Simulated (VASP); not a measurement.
# How PAW data sets and SCF threshold change a VASP run on SnO (Romarchite)

Aim: find what the PAW data sets and SCF threshold change for SnO (Romarchite), and what they cost. The atoms are off their equilibrium sites, so that forces can be compared too. The series runs use PBE. The PAW data sets tried: minimal 64: Sn O; recommended 64: Sn_d O; recommended 54: Sn_d O; gw 64: Sn_d_GW O_GW; hard 64: Sn_d O_h; soft 64: Sn_d O_s. The SCF threshold tried: EDIFF = 0.01; EDIFF = 0.001; EDIFF = 1E-04; EDIFF = 1E-05; EDIFF = 1E-06; EDIFF = 1E-08. The atoms of the start are displaced at random from the sites of a P4/nmm cell.

Calculated with VASP 6.6.1; PBE; plane waves and PAW (Sn, O), in the first sound run; inputs show where later runs differ.

### 1. The structure

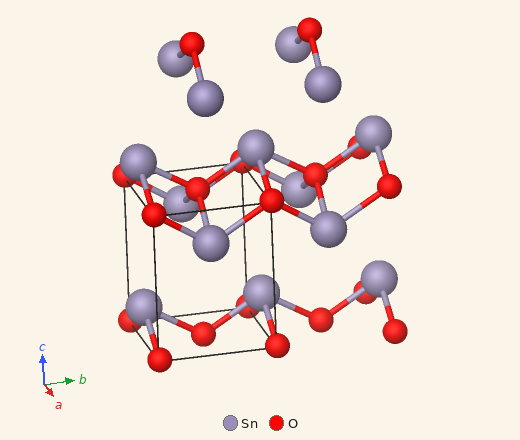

The starting structure, seen slightly off an axis (tin purple, oxygen red). 1×2×2 cells are drawn. Some periodic images of atoms are drawn too.

### 2. PAW data sets: minimal 64: Sn O

Data sets differ in which electrons are valence and how hard the partial waves are. PBE, the usual starting point, adds the gradient of the density.

Input file INCAR:

```
SYSTEM = SnO
PREC = Accurate
ENCUT = 520
EDIFF = 1E-06
NELM = 100
ISMEAR = -1
SIGMA = 0.05
LREAL = .FALSE.
ALGO = Normal
GGA = PE
NBANDS = 16
LORBIT = 11
LWAVE = .FALSE.
LCHARG = .FALSE.
KPAR = 4
ISIF = 2
```

Input file POSCAR:

```
SnO
1.0
    3.7986000000      0.0000000000      0.0000000000
    0.0000000000      3.7986000000      0.0000000000
    0.0000000000      0.0000000000      4.8408000000
Sn O
2 2
Direct
    0.4957240000      0.0101690000      0.2364060000
    0.0009760000      0.4802140000      0.7682650000
    0.0023620000      0.0079720000      0.0121040000
    0.5031430000      0.5022500000      0.0040270000
```

Input file KPOINTS:

```
Automatic mesh
0
Gamma
6 6 5
0 0 0
```

The projector-augmented-wave data sets are Sn and O (PBE family, release 64).

Run with:

```bash
mpirun -np 4 vasp_std
```

Log:

```text
[banner, memory and clock lines left out]
running    4 mpi-ranks, on    1 nodes
 distrk:  each k-point on    1 cores,    4 groups
 distr:  one band on    1 cores,    1 groups

 POSCAR found type information on POSCAR SnO
 POSCAR found :  2 types and       4 ions
 LDA part: xc-table for (Slater+PW92), standard interpolation
 POSCAR, INCAR and KPOINTS ok, starting setup
 FFT: planning ... GRIDC
 FFT: planning ... GRID_SOFT
 FFT: planning ... GRID
 WAVECAR not read
 entering main loop
       N       E                     dE             d eps       ncg     rms          rms(c)
DAV:   1     0.845564467348E+02    0.84556E+02   -0.88639E+03  2944   0.107E+03
DAV:   2    -0.205919412896E+02   -0.10515E+03   -0.10099E+03  4040   0.203E+02
DAV:   3    -0.264876748925E+02   -0.58957E+01   -0.58749E+01  3672   0.543E+01
DAV:   4    -0.265248606179E+02   -0.37186E-01   -0.37167E-01  3544   0.472E+00
DAV:   5    -0.265252124126E+02   -0.35179E-03   -0.35177E-03  3632   0.408E-01    0.120E+01
DAV:   6    -0.229109775947E+02    0.36142E+01   -0.18483E+01  3056   0.329E+01    0.517E+00
DAV:   7    -0.227675701027E+02    0.14341E+00   -0.11269E+00  3032   0.809E+00    0.246E+00
DAV:   8    -0.227373569767E+02    0.30213E-01   -0.24018E-01  3640   0.405E+00    0.647E-01
DAV:   9    -0.227290868151E+02    0.82702E-02   -0.39184E-02  3888   0.149E+00    0.117E-01
DAV:  10    -0.227298289680E+02   -0.74215E-03   -0.34495E-03  3512   0.424E-01    0.574E-02
DAV:  11    -0.227298176658E+02    0.11302E-04   -0.29138E-04  3936   0.130E-01    0.190E-02
DAV:  12    -0.227298326657E+02   -0.15000E-04   -0.13909E-04  3576   0.793E-02    0.270E-02
DAV:  13    -0.227298225551E+02    0.10111E-04   -0.42311E-05  3720   0.502E-02    0.328E-03
DAV:  14    -0.227298227082E+02   -0.15315E-06   -0.27208E-06  3040   0.132E-02
   1 F= -.22729823E+02 E0= -.22729206E+02  d E =-.123354E-02
```

It took 14 s on 4 MPI ranks of Intel Xeon 6975P-C (Granite Rapids), shared host; peak memory 0.92 GiB.

Lines that name or quote the potential files are left out of all logs, and their timing lines are given in words.

OUTCAR, selected parts (step 2):

```text
ion  position               nearest neighbor table
   1  0.496  0.010  0.236-   3 2.17   4 2.18   3 2.21   4 2.23   2 3.44   2 3.47   2 3.57   2 3.59
                             2 3.65   2 3.67
   2  0.001  0.480  0.768-   3 2.15   4 2.21   4 2.22   3 2.33   1 3.44   1 3.47   1 3.57   1 3.59
                             1 3.65   1 3.67
   3  0.002  0.008  0.012-   2 2.15   1 2.17   1 2.21   2 2.33
   4  0.503  0.502  0.004-   1 2.18   2 2.21   2 2.22   1 2.23

  LATTYP: Found a simple tetragonal cell.
 ALAT       =     3.7986000000
 C/A-ratio  =     1.2743642395

 Subroutine GETGRP returns: Found  1 space group operations
 (whereof  1 operations were pure point group operations)

The static configuration has the point symmetry C_1 .

 Found     92 irreducible k-points:

   k-points           NKPTS =     92   k-points in BZ     NKDIM =     92   number of bands    NBANDS=     16

   dimension x,y,z NGX =    28 NGY =   28 NGZ =   36
   dimension x,y,z NGXF=    56 NGYF=   56 NGZF=   72

   ENCUT  =  520.0 eV  38.22 Ry    6.18 a.u.   7.06  7.06  9.00*2*pi/ulx,y,z

   NELECT =      20.0000    total number of electrons

 k-points in reciprocal lattice and weights: Automatic mesh
   0.00000000  0.00000000  0.00000000       0.006
   0.16666667  0.00000000  0.00000000       0.011
   0.00000000  0.16666667  0.00000000       0.011
   0.33333333  0.00000000  0.00000000       0.011
   0.00000000  0.33333333  0.00000000       0.011
   0.50000000  0.00000000  0.00000000       0.006
   0.00000000  0.50000000  0.00000000       0.006
   0.16666667  0.16666667  0.00000000       0.011
  -0.16666667  0.16666667  0.00000000       0.011
[...]
0.33333333  0.50000000  0.40000000       0.011
   0.50000000  0.50000000  0.40000000       0.011

 average (electrostatic) potential at core
       1 -44.3509       2 -44.4079       3 -70.9889       4 -70.9766

 E-fermi :   5.2375

 k-point     1 :       0.0000    0.0000    0.0000
  band No.  band energies     occupation
    ...
      6      -1.2952      2.00000
      7       1.5054      2.00000
      8       1.7595      2.00000
      9       1.8631      2.00000
     10       5.1382      1.75860
     11       7.1800      0.00000
     12       9.3420      0.00000
     13       9.9594      0.00000
     14      10.0050      0.00000
     15      10.8551      0.00000
    ...

 k-point     2 :       0.1667    0.0000    0.0000
  band No.  band energies     occupation
    ...
      6      -1.0955      2.00000
      7       1.0836      2.00000
      8       1.5829      2.00000
      9       1.6495      2.00000
     10       5.0809      1.91634
     11       7.9540      0.00000
     12       8.3921      0.00000
     13       9.9020      0.00000
     14      10.2017      0.00000
     15      10.3493      0.00000
    ...

 k-point     3 :       0.0000    0.1667    0.0000
  band No.  band energies     occupation
    ...
      6      -1.1500      2.00000
      7       1.1955      2.00000
      8       1.5112      2.00000
      9       1.5937      2.00000
     10       5.0910      1.89854
     11       7.8599      0.00000
     12       8.4278      0.00000
     13       9.8743      0.00000
     14      10.1433      0.00000
     15      10.3382      0.00000
    ...

  Total        2.8420748      2.4188901      2.3301027     -0.0082209     -0.8369233      0.1514428
  in kB       65.1901257     55.4833221     53.4467590     -0.1885665    -19.1969377      3.4737211
  external PRESSURE =      58.0400689 kB  Pullay stress =       0.0000000 kB

  energy-cutoff  :      520.00
  volume of cell :       69.85
      direct lattice vectors                 reciprocal lattice vectors
     3.798600000  0.000000000  0.000000000     0.263254883  0.000000000  0.000000000
     0.000000000  3.798600000  0.000000000     0.000000000  0.263254883  0.000000000
     0.000000000  0.000000000  4.840800000     0.000000000  0.000000000  0.206577425

 POSITION                                       TOTAL-FORCE (eV/Angst)
 -----------------------------------------------------------------------------------
      1.88306      0.03863      1.14439         0.173362     -0.263385      1.047826
      0.00371      1.82414      3.71902         0.010372      0.539223     -0.695735
      0.00897      0.03028      0.05859        -0.116744     -0.417298     -0.270433
      1.91124      1.90785      0.01949        -0.066991      0.141460     -0.081658
 -----------------------------------------------------------------------------------
    total drift:                                0.000427      0.000265     -0.000095

  FREE ENERGIE OF THE ION-ELECTRON SYSTEM (eV)
  ---------------------------------------------------
  free  energy   TOTEN  =       -22.7298227082 eV

  energy  without entropy=      -22.7285891723  energy(sigma->0) =      -22.72920594

 total charge
# of ion       s       p       d       tot
------------------------------------------
    1        1.470   1.270   0.302   3.043
    2        1.490   1.225   0.280   2.994
    3        1.578   3.452   0.000   5.030
    4        1.578   3.447   0.000   5.026
--------------------------------------------------
tot          6.117   9.394   0.582  16.092

[... 3 further parts left out ...]
```

The gap is read on the k-mesh alone, so it is an upper bound where the band edges lie off the mesh. Spin-orbit coupling is off here; with elements this heavy it splits and shifts levels by tenths of an eV or more. The data set Sn keeps the semicore shell frozen, which is cheaper and a little less accurate.

Numbers from this step:

| Quantity | Value |
| --- | --- |
| SCF cycles | 14 |
| electrons | 20 |
| bands | 16 |
| irreducible k-points | 92 |
| symmetry operations | 1 |
| free energy (TOTEN) | -22.73 eV |
| energy at zero smearing | -22.73 eV |
| Fermi energy | 5.237 eV |
| pressure | 5.804 GPa |
| metallic | no |
| valence top at k | 0, 0, 0 |
| conduction bottom at k | 0.5, 0.5, 0 |
| least direct gap at k | 0.5, 0.5, 0 |
| gap on the k-mesh | 0.1767 eV |
| least direct gap on the k-mesh | 1.924 eV |

The series starts at -5.6823 eV an atom and 5.80 GPa, after 14 cycles in 14 s.

### 3. PAW data sets: recommended 64: Sn d O

This step: PBE; plane waves and PAW (Sn_d, O) (VASP 6.6.1).

INCAR, as its differences from that of step 2:

```diff
@@ -10,3 +10,3 @@
 GGA = PE
-NBANDS = 16
+NBANDS = 26
 LORBIT = 11
```

POSCAR is that of step 2.

KPOINTS is that of step 2.

Potentials, in the order of the species: Sn_d and O (PBE family, release 64).

Run with:

```bash
mpirun -np 4 vasp_std
```

Log:

```text
[... set-up lines as in an earlier step ...]
 entering main loop
       N       E                     dE             d eps       ncg     rms          rms(c)
DAV:   1     0.406363210276E+03    0.40636E+03   -0.20383E+04  4854   0.236E+03
DAV:   2     0.350667957883E+02   -0.37130E+03   -0.36094E+03  4984   0.542E+02
DAV:   3    -0.234716759932E+02   -0.58538E+02   -0.57503E+02  5564   0.188E+02
DAV:   4    -0.262225516244E+02   -0.27509E+01   -0.27382E+01  5540   0.429E+01
[...]
DAV:  12    -0.226004923934E+02   -0.46594E-04   -0.40552E-04  5608   0.122E-01    0.392E-02
DAV:  13    -0.226004821215E+02    0.10272E-04   -0.75293E-05  6530   0.103E-01    0.427E-03
DAV:  14    -0.226004823032E+02   -0.18173E-06   -0.81697E-06  5216   0.196E-02
   1 F= -.22600482E+02 E0= -.22599887E+02  d E =-.119020E-02
```

The job ended after 22 s (4 MPI ranks; peak memory 1 GiB; 79 s of CPU time).

Parts of OUTCAR (step 3):

```text
  Total        3.1039373      2.6853886      2.5236576     -0.0081587     -0.8107945      0.1461064
  in kB       71.1966005     61.5961351     57.8864283     -0.1871413    -18.5976081      3.3513172
  external PRESSURE =      63.5597213 kB  Pullay stress =       0.0000000 kB

 POSITION                                       TOTAL-FORCE (eV/Angst)
 -----------------------------------------------------------------------------------
      1.88306      0.03863      1.14439         0.166095     -0.260506      1.114559
      0.00371      1.82414      3.71902         0.007638      0.521343     -0.769484
      0.00897      0.03028      0.05859        -0.109919     -0.400026     -0.265346
      1.91124      1.90785      0.01949        -0.063814      0.139188     -0.079729
 -----------------------------------------------------------------------------------
    total drift:                                0.000540      0.000078     -0.000211

  FREE ENERGIE OF THE ION-ELECTRON SYSTEM (eV)
  ---------------------------------------------------
  free  energy   TOTEN  =       -22.6004823032 eV

  energy  without entropy=      -22.5992921036  energy(sigma->0) =      -22.59988720

[... 1 part as in an earlier step ...]

[... 2 further parts left out ...]
[key lines of the parts left out:]
E-fermi :   7.3310
```

With 40 valence electrons the pressure is 6.36 GPa, +0.55 GPa from the first of the series, after 14 cycles in 22 s.

### 4. PAW data sets: recommended 54: Sn d O

INCAR is that of step 3.

POSCAR is that of step 3.

KPOINTS is that of step 3.

The projector-augmented-wave data sets are Sn_d and O (PBE family, release 54).

Run with:

```bash
mpirun -np 4 vasp_std
```

Log:

```text
[... set-up lines as in an earlier step ...]
 entering main loop
       N       E                     dE             d eps       ncg     rms          rms(c)
[... 14 cycles as in an earlier step ...]
   1 F= -.22600482E+02 E0= -.22599887E+02  d E =-.119020E-02
```

It took 30 s on 4 MPI ranks; peak memory 1 GiB; 1.7 min of CPU time.

Parts of OUTCAR (step 4):

```text
[... 6 parts as in an earlier step ...]

[... 1 further part left out ...]
[key lines of the parts left out:]
E-fermi :   7.3310
```

With 40 valence electrons the pressure is 6.36 GPa, +0.55 GPa from the first of the series, after 14 cycles in 30 s.

### 5. PAW data sets: GW 64: Sn d GW O GW

This step: PBE; plane waves and PAW (Sn_d_GW, O_GW) (VASP 6.6.1).

INCAR, as its differences from that of step 4:

```diff
@@ -2,3 +2,3 @@
 PREC = Accurate
-ENCUT = 520
+ENCUT = 540
 EDIFF = 1E-06
```

POSCAR is that of step 4.

KPOINTS is that of step 4.

PAW data sets: Sn_d_GW and O_GW (PBE family, release 64).

Run with:

```bash
mpirun -np 4 vasp_std
```

Log:

```text
[... set-up lines as in an earlier step ...]
 entering main loop
       N       E                     dE             d eps       ncg     rms          rms(c)
DAV:   1     0.382043671799E+03    0.38204E+03   -0.15452E+04  6904   0.102E+04
DAV:   2     0.397212353406E+02   -0.34232E+03   -0.33313E+03  9292   0.133E+03
DAV:   3    -0.218691729654E+02   -0.61590E+02   -0.60300E+02  9222   0.348E+02
DAV:   4    -0.262224476191E+02   -0.43533E+01   -0.43095E+01  9196   0.100E+02
[...]
DAV:  12    -0.226800301696E+02   -0.23810E-04   -0.98161E-05  7208   0.254E-01    0.139E-02
DAV:  13    -0.226800308030E+02   -0.63337E-06   -0.37833E-05  7896   0.223E-01    0.451E-03
DAV:  14    -0.226800304828E+02    0.32015E-06   -0.22805E-06  4576   0.431E-02
   1 F= -.22680030E+02 E0= -.22679426E+02  d E =-.120826E-02
```

The job ended after 40 s (4 MPI ranks; peak memory 1.2 GiB).

OUTCAR, selected parts (step 5):

```text
  Total        2.8963922      2.4966998      2.3325401     -0.0081480     -0.7915532      0.1438852
  in kB       66.4360315     57.2680830     53.5026664     -0.1868947    -18.1562606      3.3003675
  external PRESSURE =      59.0689270 kB  Pullay stress =       0.0000000 kB

 POSITION                                       TOTAL-FORCE (eV/Angst)
 -----------------------------------------------------------------------------------
      1.88306      0.03863      1.14439         0.163778     -0.256638      1.006506
      0.00371      1.82414      3.71902         0.006814      0.511788     -0.663757
      0.00897      0.03028      0.05859        -0.106765     -0.388033     -0.262184
      1.91124      1.90785      0.01949        -0.063827      0.132882     -0.080565
 -----------------------------------------------------------------------------------
    total drift:                               -0.000473      0.000675     -0.000041

  FREE ENERGIE OF THE ION-ELECTRON SYSTEM (eV)
  ---------------------------------------------------
  free  energy   TOTEN  =       -22.6800304828 eV

  energy  without entropy=      -22.6788222248  energy(sigma->0) =      -22.67942635

[... 1 part as in an earlier step ...]

[... 2 further parts left out ...]
[key lines of the parts left out:]
E-fermi :   5.4750
```

With 40 valence electrons the pressure is 5.91 GPa, +0.10 GPa from the first of the series, after 14 cycles in 40 s.

### 6. PAW data sets: hard 64: Sn d O h

This step: PBE; plane waves and PAW (Sn_d, O_h) (VASP 6.6.1).

INCAR, as its differences from that of step 5:

```diff
@@ -2,3 +2,3 @@
 PREC = Accurate
-ENCUT = 540
+ENCUT = 1000
 EDIFF = 1E-06
```

POSCAR is that of step 5.

KPOINTS is that of step 5.

Potentials, in the order of the species: Sn_d and O_h (PBE family, release 64).

Run with:

```bash
mpirun -np 4 vasp_std
```

Log:

```text
[... set-up lines as in an earlier step ...]
 entering main loop
       N       E                     dE             d eps       ncg     rms          rms(c)
DAV:   1     0.520626743029E+03    0.52063E+03   -0.29158E+04  4788   0.352E+03
DAV:   2     0.852400877368E+02   -0.43539E+03   -0.42493E+03  4856   0.730E+02
DAV:   3    -0.170995545961E+02   -0.10234E+03   -0.99327E+02  6360   0.235E+02
DAV:   4    -0.259367486446E+02   -0.88372E+01   -0.87529E+01  5384   0.688E+01
[...]
DAV:  13    -0.226167620938E+02    0.18238E-04   -0.90670E-05  6982   0.106E-01    0.504E-03
DAV:  14    -0.226167627374E+02   -0.64356E-06   -0.13060E-05  5916   0.262E-02    0.724E-03
DAV:  15    -0.226167625435E+02    0.19388E-06   -0.15006E-06  2840   0.179E-02
   1 F= -.22616763E+02 E0= -.22616170E+02  d E =-.118427E-02
```

Wall time 80 s (4 MPI ranks); peak memory 2.1 GiB; 4.7 min of CPU time.

OUTCAR, selected parts (step 6):

```text
  Total        3.1472532      2.7310087      2.5727257     -0.0081539     -0.8008516      0.1443674
  in kB       72.1901590     62.6425446     59.0119277     -0.1870303    -18.3695440      3.3114290
  external PRESSURE =      64.6148771 kB  Pullay stress =       0.0000000 kB

 POSITION                                       TOTAL-FORCE (eV/Angst)
 -----------------------------------------------------------------------------------
      1.88306      0.03863      1.14439         0.164531     -0.256940      1.107265
      0.00371      1.82414      3.71902         0.007891      0.516283     -0.761818
      0.00897      0.03028      0.05859        -0.109071     -0.398324     -0.265469
      1.91124      1.90785      0.01949        -0.063352      0.138981     -0.079978
 -----------------------------------------------------------------------------------
    total drift:                                0.000994     -0.000296     -0.000443

  FREE ENERGIE OF THE ION-ELECTRON SYSTEM (eV)
  ---------------------------------------------------
  free  energy   TOTEN  =       -22.6167625435 eV

  energy  without entropy=      -22.6155782783  energy(sigma->0) =      -22.61617041

[... 1 part as in an earlier step ...]

[... 2 further parts left out ...]
[key lines of the parts left out:]
E-fermi :   7.5510
```

With 40 valence electrons the pressure is 6.46 GPa, +0.66 GPa from the first of the series, after 15 cycles in 80 s.

[end of part 1 of 2]

[Lines on the potential files, build, host, timing and source positions are cut from VASP's logs without a mark.]

[Logs are printed without paths, hosts, clocks, repeated set-up lines and the standing remarks that a program may print on its own settings, such as how far it seeks lower states.]

[Hosts, paths, dates, database ids (printed as entryN), source tags and the programs' standing remarks are cut or masked in the printed files.]

[A measured line is paired with the nearest computed mode of its activity, which favours agreement.]

[In band tables of VASP the shares of atoms and orbitals are scaled to a sum of 1 inside the atoms' spheres.]
